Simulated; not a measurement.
# C$_{2}$H$_{7}$BrSi: molecular dynamics (part 1 of 2)

System: C$_{2}$H$_{7}$BrSi, SMILES C[SiH](C)Br.
Method: RKS BLYP/6-31G*.

The geometry comes from this level: PBE0-D4/def2-TZVP. Figures and captions count atoms from 1; the log counts them from 0 in places.

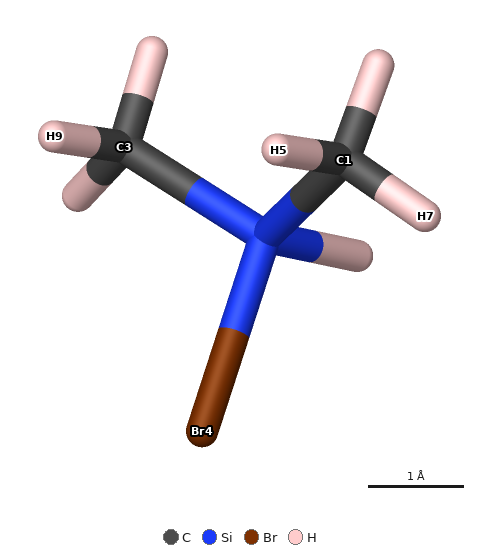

Fig. 1: The structure as given in the input (stick view, seen at a tilt; atoms are numbered from 1 in the order of the input). Bond lengths as drawn: Br–Si 2.24 Å, C–H 1.09 Å, C–Si 1.86 Å and H–Si 1.49 Å.

**Key numbers**

```csv
quantity,value
outcome,finished
mean temperature over the second half,387 K
trajectory,"30 steps, 15 fs"
ensemble,nve
temperature in the input,1000 K
time step,0.5 fs
potential energy (last step),−80103.5953 eV
SCF solution under orbital rotations (last step),stable
largest force (length of the vector) (last step),3.362 eV/Å
dipole moment (last step),2.94 D
hardware,"4 threads of Intel Xeon @ 2.60GHz, 23 GiB of memory available, shared host"
wall time,26 s (CPU time 94 s)
peak memory,0.17 GiB
```

**Notes**

So short a trajectory is not equilibrated.

**Input**
```yaml
crystal:
  periodic: [false, false, false]
  atoms:
    - {symbol: C, position_ang: [-0.902419, 1.293798, -0.144492]}
    - {symbol: Si, position_ang: [-0.423686, -0.503464, -0.117536]}
    - {symbol: C, position_ang: [1.324027, -0.770916, 0.460416]}
    - {symbol: Br, position_ang: [-0.608956, -1.312400, -2.196993]}
    - {symbol: H, position_ang: [-0.230052, 1.863299, -0.789963]}
    - {symbol: H, position_ang: [-0.848224, 1.711892, 0.864990]}
    - {symbol: H, position_ang: [-1.921598, 1.419981, -0.514338]}
    - {symbol: H, position_ang: [-1.375724, -1.287636, 0.710108]}
    - {symbol: H, position_ang: [2.028587, -0.230805, -0.175912]}
    - {symbol: H, position_ang: [1.439293, -0.410179, 1.486761]}
    - {symbol: H, position_ang: [1.584050, -1.830773, 0.437559]}
basis:
  gaussian: {orbitals: "6-31G*"}
hamiltonian: {xc: {name: BLYP}}
md: {timestep: 0.5 fs, n_steps: 30, ensemble: nve, temperature: 1000, initial_velocities: maxwell_boltzmann, seed: 932}
```

Launch command:
```bash
dft run in.yaml --threads 4 --pin off --events-out ev --progress --plain --max-ram 10444MiB
```

**Output**
```
Functional definition: BLYP
  name "BLYP"
  cite "Becke, Phys. Rev. A 38, 3098 (1988) doi:10.1103/PhysRevA.38.3098"
  cite "Lee, Yang & Parr, Phys. Rev. B 37, 785 (1988) doi:10.1103/PhysRevB.37.785"
  parameter beta = 0.0042
  parameter a = 0.04918
  parameter b = 0.132
  parameter c = 0.2533
  parameter d = 0.349
  exchange = b88_x(beta = beta)
  correlation = lyp_c(a = a, b = b, c = c, d = d)
1206 factors; their error is unknown
mean field evaluation 1: about -80092.6677 eV, gradient 7.1e1 eV
mean field evaluation 2: about -80077.5867 eV, gradient 9.6e1 eV
mean field evaluation 4: about -80104.3110 eV, gradient 5.4e0 eV
mean field evaluation 8: about -80104.3782 eV, gradient 6.4e-2 eV
mean field evaluation 16: about -80104.3050 eV, gradient 6.8e-5 eV
mean field -80104.30496488 eV, -2943.7789108113 hartree, gradient 6.8e-5 eV, S^2 0.000000; 0 other end points of the search recorded, 0 dependent functions left out
the calculation of the forces begins
reference -80104.30526484 eV, -2943.7789218346 hartree; 34, 34 occupied and 64, 64 virtual orbitals, 1206 factors
md step     0: t =     0.00 fs  T =  1000.0 K  F+E_penalty+E_count = -80104.30496488 eV  E_kin = 1.163340 eV  conserved = -80103.14162489 eV  (26 SCF iters)
these checks for a lower state are left out or cut short: starts, cluster_reference, orbital_swaps, neighbouring_geometries, increment
1206 factors; their error is unknown
mean field -80104.28968895 eV, -2943.7783494313 hartree, gradient 2.4e-5 eV, S^2 0.000000; 0 other end points of the search recorded, 0 dependent functions left out
the calculation of the forces begins
reference -80104.28999011 eV, -2943.7783604988 hartree; 34, 34 occupied and 64, 64 virtual orbitals, 1206 factors
md step     1: t =     0.50 fs  T =   987.3 K  F+E_penalty+E_count = -80104.28968895 eV  E_kin = 1.148609 eV  conserved = -80103.14108035 eV  (28 SCF iters)
[... from here on the SCF iterations and repeated set-up lines of each step are left out, up to the last step ...]
md step     2: t =     1.00 fs  T =   921.8 K  F+E_penalty+E_count = -80104.21207288 eV  E_kin = 1.072311 eV  conserved = -80103.13976168 eV  (28 SCF iters)
md step     3: t =     1.50 fs  T =   819.1 K  F+E_penalty+E_count = -80104.09104610 eV  E_kin = 0.952875 eV  conserved = -80103.13817100 eV  (28 SCF iters)
md step     4: t =     2.00 fs  T =   699.7 K  F+E_penalty+E_count = -80103.95068014 eV  E_kin = 0.814012 eV  conserved = -80103.13666863 eV  (29 SCF iters)
md step     5: t =     2.50 fs  T =   583.5 K  F+E_penalty+E_count = -80103.81433257 eV  E_kin = 0.678866 eV  conserved = -80103.13546670 eV  (29 SCF iters)
md step     6: t =     3.00 fs  T =   486.8 K  F+E_penalty+E_count = -80103.70101409 eV  E_kin = 0.566342 eV  conserved = -80103.13467228 eV  (29 SCF iters)
md step     7: t =     3.50 fs  T =   420.4 K  F+E_penalty+E_count = -80103.62342754 eV  E_kin = 0.489093 eV  conserved = -80103.13433412 eV  (29 SCF iters)
md step     8: t =     4.00 fs  T =   389.0 K  F+E_penalty+E_count = -80103.58700833 eV  E_kin = 0.452533 eV  conserved = -80103.13447554 eV  (30 SCF iters)
md step     9: t =     4.50 fs  T =   390.6 K  F+E_penalty+E_count = -80103.58952322 eV  E_kin = 0.454426 eV  conserved = -80103.13509741 eV  (29 SCF iters)
md step    10: t =     5.00 fs  T =   416.9 K  F+E_penalty+E_count = -80103.62116148 eV  E_kin = 0.485003 eV  conserved = -80103.13615890 eV  (28 SCF iters)
md step    11: t =     5.50 fs  T =   453.8 K  F+E_penalty+E_count = -80103.66542973 eV  E_kin = 0.527900 eV  conserved = -80103.13752963 eV  (28 SCF iters)
md step    12: t =     6.00 fs  T =   483.6 K  F+E_penalty+E_count = -80103.70153673 eV  E_kin = 0.562607 eV  conserved = -80103.13892989 eV  (28 SCF iters)
md step    13: t =     6.50 fs  T =   489.3 K  F+E_penalty+E_count = -80103.70908158 eV  E_kin = 0.569182 eV  conserved = -80103.13989946 eV  (28 SCF iters)
md step    14: t =     7.00 fs  T =   460.2 K  F+E_penalty+E_count = -80103.67528470 eV  E_kin = 0.535399 eV  conserved = -80103.13988613 eV  (28 SCF iters)
md step    15: t =     7.50 fs  T =   399.3 K  F+E_penalty+E_count = -80103.60308146 eV  E_kin = 0.464518 eV  conserved = -80103.13856348 eV  (28 SCF iters)
md step    16: t =     8.00 fs  T =   325.7 K  F+E_penalty+E_count = -80103.51523205 eV  E_kin = 0.378953 eV  conserved = -80103.13627944 eV  (28 SCF iters)
md step    17: t =     8.50 fs  T =   269.8 K  F+E_penalty+E_count = -80103.44811507 eV  E_kin = 0.313913 eV  conserved = -80103.13420250 eV  (28 SCF iters)
md step    18: t =     9.00 fs  T =   258.1 K  F+E_penalty+E_count = -80103.43388671 eV  E_kin = 0.300224 eV  conserved = -80103.13366274 eV  (28 SCF iters)
md step    19: t =     9.50 fs  T =   297.4 K  F+E_penalty+E_count = -80103.48099799 eV  E_kin = 0.345951 eV  conserved = -80103.13504682 eV  (28 SCF iters)
md step    20: t =    10.00 fs  T =   370.6 K  F+E_penalty+E_count = -80103.56860997 eV  E_kin = 0.431162 eV  conserved = -80103.13744752 eV  (28 SCF iters)
md step    21: t =    10.50 fs  T =   447.2 K  F+E_penalty+E_count = -80103.65970947 eV  E_kin = 0.520216 eV  conserved = -80103.13949346 eV  (28 SCF iters)
md step    22: t =    11.00 fs  T =   499.5 K  F+E_penalty+E_count = -80103.72145484 eV  E_kin = 0.581103 eV  conserved = -80103.14035198 eV  (28 SCF iters)
md step    23: t =    11.50 fs  T =   514.3 K  F+E_penalty+E_count = -80103.73832271 eV  E_kin = 0.598326 eV  conserved = -80103.13999642 eV  (28 SCF iters)
md step    24: t =    12.00 fs  T =   493.9 K  F+E_penalty+E_count = -80103.71344543 eV  E_kin = 0.574565 eV  conserved = -80103.13888038 eV  (28 SCF iters)
md step    25: t =    12.50 fs  T =   451.1 K  F+E_penalty+E_count = -80103.66233459 eV  E_kin = 0.524800 eV  conserved = -80103.13753458 eV  (28 SCF iters)
md step    26: t =    13.00 fs  T =   402.8 K  F+E_penalty+E_count = -80103.60489624 eV  E_kin = 0.468551 eV  conserved = -80103.13634516 eV  (28 SCF iters)
md step    27: t =    13.50 fs  T =   364.3 K  F+E_penalty+E_count = -80103.55930153 eV  E_kin = 0.423799 eV  conserved = -80103.13550285 eV  (29 SCF iters)
md step    28: t =    14.00 fs  T =   347.0 K  F+E_penalty+E_count = -80103.53870061 eV  E_kin = 0.403648 eV  conserved = -80103.13505299 eV  (30 SCF iters)
md step    29: t =    14.50 fs  T =   356.9 K  F+E_penalty+E_count = -80103.55019860 eV  E_kin = 0.415227 eV  conserved = -80103.13497161 eV  (30 SCF iters)
these checks for a lower state are left out or cut short: starts, cluster_reference, orbital_swaps, neighbouring_geometries, increment
1206 factors; their error is unknown
mean field -80103.59498672 eV, -2943.7528195950 hartree, gradient 6.3e-6 eV, S^2 0.000000; 0 other end points of the search recorded, 0 dependent functions left out
the calculation of the forces begins
reference -80103.59529207 eV, -2943.7528308165 hartree; 34, 34 occupied and 64, 64 virtual orbitals, 1206 factors
1206 factors; their error is unknown
mean field evaluation 256: about -80103.6719 eV, gradient 8.4e-2 eV
mean field -80103.59498672 eV, -2943.7528195950 hartree, gradient 7.9e-6 eV, S^2 0.000000; 1 other end points of the search recorded, 0 dependent functions left out
the calculation of the forces begins
reference -80103.59529207 eV, -2943.7528308165 hartree; 34, 34 occupied and 64, 64 virtual orbitals, 1206 factors
md step    30: t =    15.00 fs  T =   395.2 K  F+E_penalty+E_count = -80103.59498672 eV  E_kin = 0.459756 eV  conserved = -80103.13523072 eV  (29 SCF iters)
```

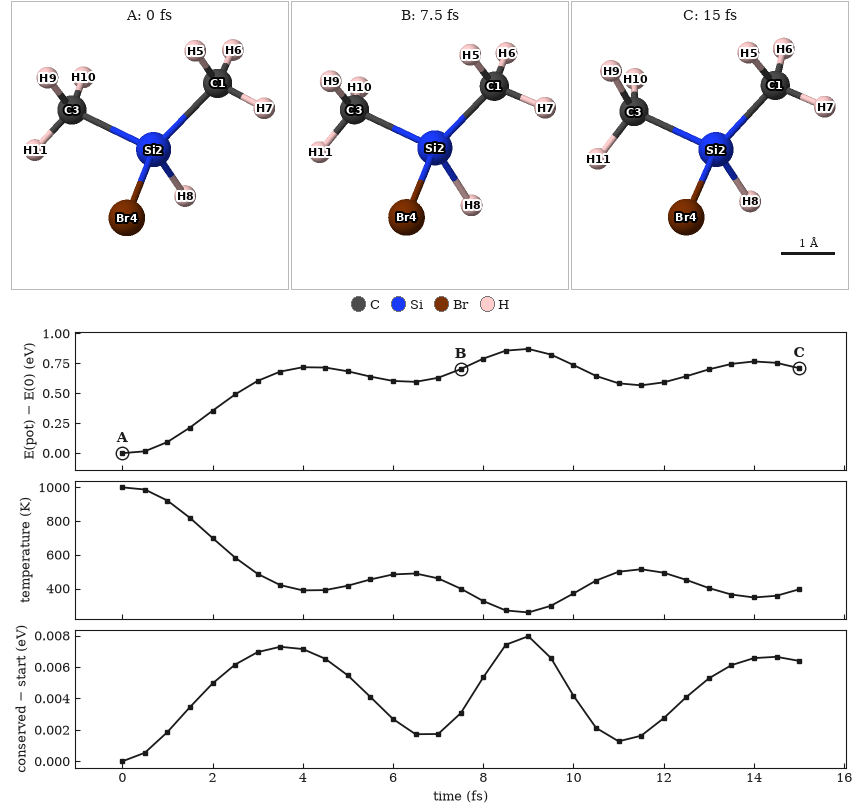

Fig. 2: Frames of the molecular dynamics (ball-and-stick, seen at a tilt) above the curves, on which the letters mark them. The trajectory kept here has 31 frames over 15 fs. The temperature starts at 1000 K, ranges from 258 to 1000 K and averages 387 K over the second half. The potential energy ends 0.710 eV above its first value. The conserved quantity stays within 0.008 eV. After an unweighted best fit of the last frame on the first, the root-mean-square displacement is 0.15 Å, and H11 has moved furthest (0.27 Å).

```
Total energy: -80103.59529207 eV, -2943.7528308165 hartree
Atom 0 at    -0.875112     1.241170    -0.161333 Å, force     0.919425     3.223695    -0.252294 eV/Å
Atom 1 at    -0.460597    -0.490248    -0.088855 Å, force    -0.279454    -0.871893    -0.940964 eV/Å
Atom 2 at     1.276851    -0.758321     0.382963 Å, force     2.933863     0.321643    -0.022442 eV/Å
Atom 3 at    -0.595095    -1.310487    -2.183795 Å, force    -0.049011    -0.314029    -0.833157 eV/Å
Atom 4 at    -0.127057     1.798415    -0.907088 Å, force    -1.385063    -0.925820     1.468154 eV/Å
Atom 5 at    -0.670626     1.636467     0.903736 Å, force    -0.499066     0.007550    -1.278919 eV/Å
Atom 6 at    -1.909787     1.451961    -0.505734 Å, force     0.308062     0.113948     0.344304 eV/Å
Atom 7 at    -1.507748    -1.279005     0.540132 Å, force    -0.296588    -0.418264     0.804329 eV/Å
Atom 8 at     2.032875    -0.063681    -0.238558 Å, force    -1.639380    -1.361985     0.881077 eV/Å
Atom 9 at     1.571471    -0.516301     1.467923 Å, force    -0.454469    -0.823362    -1.097430 eV/Å
Atom 10 at     1.453630    -1.834944     0.037024 Å, force     0.441681     1.048516     0.927343 eV/Å
Dipole moment:     0.164959     0.309933     0.502489 e Å
```

**Trajectory as extended XYZ (Å, eV, eV/Å), 31 frames, from step=0 to step=30**
```
11
Properties=species:S:1:pos:R:3:forces:R:3 step=0 time_fs=0.0 energy=-80104.30497 temperature=1000.0
C    -0.9024    1.2938   -0.1445   -0.0553   0.1377   0.0185
Si   -0.4237   -0.5035   -0.1175   -0.1929  -0.1234   0.2890
C     1.3240   -0.7709    0.4604    0.1288  -0.0329   0.0687
Br   -0.6090   -1.3124   -2.1970   -0.0816  -0.2971  -0.7136
H    -0.2301    1.8633   -0.7900    0.1865   0.2169  -0.1880
H    -0.8482    1.7119    0.8650    0.0025   0.1782   0.3089
H    -1.9216    1.4200   -0.5143   -0.3172   0.0900  -0.1056
H    -1.3757   -1.2876    0.7101   -0.1361  -0.1040   0.1456
H     2.0286   -0.2308   -0.1759    0.2545   0.1539  -0.1695
H     1.4393   -0.4102    1.4868    0.0840   0.1025   0.3310
H     1.5840   -1.8308    0.4376    0.1269  -0.3218   0.0149
11
Properties=species:S:1:pos:R:3:forces:R:3 step=1 time_fs=0.5 energy=-80104.28969 temperature=987.3
C    -0.9014    1.2850   -0.1463    0.4428   0.8559   0.0342
Si   -0.4232   -0.5004   -0.1164   -0.5125  -0.4960   0.3484
C     1.3187   -0.7673    0.4560    0.7590  -0.1055  -0.0576
Br   -0.6085   -1.3122   -2.1962   -0.0671  -0.2891  -0.7232
H    -0.2074    1.8659   -0.8022   -0.3397  -0.1721   0.2627
H    -0.8430    1.7077    0.8753    0.0076   0.0356  -0.0708
H    -1.9217    1.4177   -0.5050   -0.3405   0.1117  -0.1753
H    -1.4018   -1.3003    0.7003    0.1136   0.0837   0.0125
H     2.0371   -0.2216   -0.2033   -0.2254  -0.1966   0.3822
H     1.4343   -0.4328    1.4990    0.1181   0.1584   0.0479
H     1.5791   -1.8386    0.4345    0.0440   0.0140  -0.0611
11
Properties=species:S:1:pos:R:3:forces:R:3 step=2 time_fs=1.0 energy=-80104.21207 temperature=921.8
C    -0.9002    1.2763   -0.1482    0.8224   1.4990   0.0866
Si   -0.4227   -0.4973   -0.1152   -0.8129  -0.8601   0.3854
C     1.3136   -0.7638    0.4516    1.3004  -0.2241  -0.0948
Br   -0.6080   -1.3120   -2.1954   -0.0534  -0.2814  -0.7320
H    -0.1855    1.8681   -0.8137   -0.7821  -0.4880   0.6270
H    -0.8378    1.7035    0.8855    0.0107  -0.0937  -0.4163
H    -1.9226    1.4158   -0.4960   -0.3307   0.1284  -0.2298
H    -1.4277   -1.3128    0.6906    0.3480   0.2580  -0.0985
H     2.0450   -0.2128   -0.2297   -0.6166  -0.4782   0.8526
H     1.4295   -0.4551    1.5113    0.1460   0.2136  -0.2462
H     1.5742   -1.8465    0.4314   -0.0318   0.3266  -0.1339
11
Properties=species:S:1:pos:R:3:forces:R:3 step=3 time_fs=1.5 energy=-80104.09105 temperature=819.1
C    -0.8989    1.2680   -0.1500    1.0720   2.0555   0.1582
Si   -0.4223   -0.4944   -0.1140   -1.0871  -1.2090   0.3992
C     1.3087   -0.7603    0.4471    1.7402  -0.3759  -0.0571
Br   -0.6076   -1.3119   -2.1947   -0.0405  -0.2743  -0.7406
H    -0.1655    1.8692   -0.8238   -1.1315  -0.7264   0.9006
H    -0.8325    1.6991    0.8946    0.0125  -0.2018  -0.7072
H    -1.9243    1.4141   -0.4877   -0.2854   0.1381  -0.2680
H    -1.4527   -1.3246    0.6806    0.5599   0.4132  -0.1847
H     2.0514   -0.2052   -0.2541   -0.9129  -0.6873   1.2304
H     1.4251   -0.4768    1.5230    0.1688   0.2727  -0.5289
H     1.5692   -1.8535    0.4279   -0.0960   0.5951  -0.2020
11
Properties=species:S:1:pos:R:3:forces:R:3 step=4 time_fs=2.0 energy=-80103.95068 temperature=699.7
C    -0.8974    1.2601   -0.1517    1.1975   2.5255   0.2319
Si   -0.4220   -0.4915   -0.1128   -1.3311  -1.5383   0.3916
C     1.3042   -0.7569    0.4427    2.0788  -0.5444   0.0328
Br   -0.6071   -1.3117   -2.1939   -0.0282  -0.2678  -0.7491
H    -0.1482    1.8684   -0.8317   -1.3910  -0.8923   1.0903
H    -0.8272    1.6943    0.9021    0.0138  -0.2843  -0.9327
H    -1.9267    1.4128   -0.4799   -0.2067   0.1395  -0.2907
H    -1.4764   -1.3355    0.6701    0.7452   0.5464  -0.2459
H     2.0557   -0.1993   -0.2755   -1.1198  -0.8290   1.5175
H     1.4212   -0.4979    1.5335    0.1879   0.3380  -0.7814
H     1.5640   -1.8591    0.4240   -0.1463   0.8068  -0.2643
11
Properties=species:S:1:pos:R:3:forces:R:3 step=5 time_fs=2.5 energy=-80103.81433 temperature=583.5
C    -0.8956    1.2527   -0.1535    1.2138   2.9130   0.2953
Si   -0.4218   -0.4888   -0.1115   -1.5435  -1.8454   0.3656
C     1.3001   -0.7535    0.4382    2.3219  -0.7144   0.1523
Br   -0.6067   -1.3116   -2.1932   -0.0167  -0.2621  -0.7580
H    -0.1342    1.8656   -0.8370   -1.5683  -0.9934   1.2059
H    -0.8219    1.6887    0.9073    0.0150  -0.3392  -1.0881
H    -1.9295    1.4118   -0.4729   -0.1009   0.1324  -0.3003
H    -1.4983   -1.3451    0.6591    0.9022   0.6564  -0.2836
H     2.0573   -0.1953   -0.2933   -1.2470  -0.9113   1.7206
H     1.4176   -0.5182    1.5421    0.2049   0.4096  -0.9897
H     1.5585   -1.8628    0.4194   -0.1814   0.9543  -0.3200
11
Properties=species:S:1:pos:R:3:forces:R:3 step=6 time_fs=3.0 energy=-80103.70101 temperature=486.8
C    -0.8936    1.2458   -0.1551    1.1387   3.2209   0.3420
Si   -0.4218   -0.4862   -0.1102   -1.7244  -2.1281   0.3249
C     1.2965   -0.7504    0.4338    2.4751  -0.8740   0.2840
Br   -0.6062   -1.3114   -2.1925   -0.0057  -0.2572  -0.7675
H    -0.1240    1.8604   -0.8394   -1.6709  -1.0368   1.2559
H    -0.8165    1.6824    0.9100    0.0168  -0.3658  -1.1723
H    -1.9326    1.4111   -0.4665    0.0228   0.1178  -0.3002
H    -1.5180   -1.3530    0.6474    1.0306   0.7433  -0.3000
H     2.0559   -0.1935   -0.3070   -1.3030  -0.9411   1.8469
H     1.4146   -0.5375    1.5483    0.2210   0.4864  -1.1449
H     1.5525   -1.8642    0.4140   -0.2010   1.0346  -0.3687
11
Properties=species:S:1:pos:R:3:forces:R:3 step=7 time_fs=3.5 energy=-80103.62343 temperature=420.4
C    -0.8914    1.2396   -0.1567    0.9890   3.4487   0.3708
Si   -0.4219   -0.4838   -0.1089   -1.8745  -2.3848   0.2727
C     1.2933   -0.7474    0.4295    2.5412  -1.0158   0.4172
Br   -0.6058   -1.3113   -2.1919    0.0048  -0.2533  -0.7779
H    -0.1177    1.8527   -0.8388   -1.7031  -1.0264   1.2453
H    -0.8111    1.6751    0.9098    0.0195  -0.3641  -1.1857
H    -1.9357    1.4107   -0.4609    0.1531   0.0974  -0.2937
H    -1.5353   -1.3592    0.6350    1.1311   0.8078  -0.2976
H     2.0514   -0.1939   -0.3163   -1.2931  -0.9226   1.9006
H     1.4121   -0.5557    1.5518    0.2373   0.5661  -1.2415
H     1.5460   -1.8632    0.4078   -0.2054   1.0468  -0.4104
11
Properties=species:S:1:pos:R:3:forces:R:3 step=8 time_fs=4.0 energy=-80103.58701 temperature=389.0
C    -0.8889    1.2341   -0.1583    0.7767   3.5918   0.3848
Si   -0.4222   -0.4816   -0.1076   -1.9946  -2.6132   0.2118
C     1.2907   -0.7446    0.4252    2.5195  -1.1364   0.5488
Br   -0.6053   -1.3112   -2.1912    0.0148  -0.2502  -0.7893
H    -0.1156    1.8425   -0.8352   -1.6649  -0.9628   1.1749
H    -0.8057    1.6670    0.9068    0.0234  -0.3342  -1.1289
H    -1.9384    1.4105   -0.4560    0.2787   0.0733  -0.2842
H    -1.5499   -1.3635    0.6218    1.2047   0.8506  -0.2784
H     2.0438   -0.1966   -0.3210   -1.2180  -0.8562   1.8820
H     1.4101   -0.5725    1.5523    0.2546   0.6460  -1.2766
H     1.5391   -1.8596    0.4005   -0.1949   0.9913  -0.4449
```
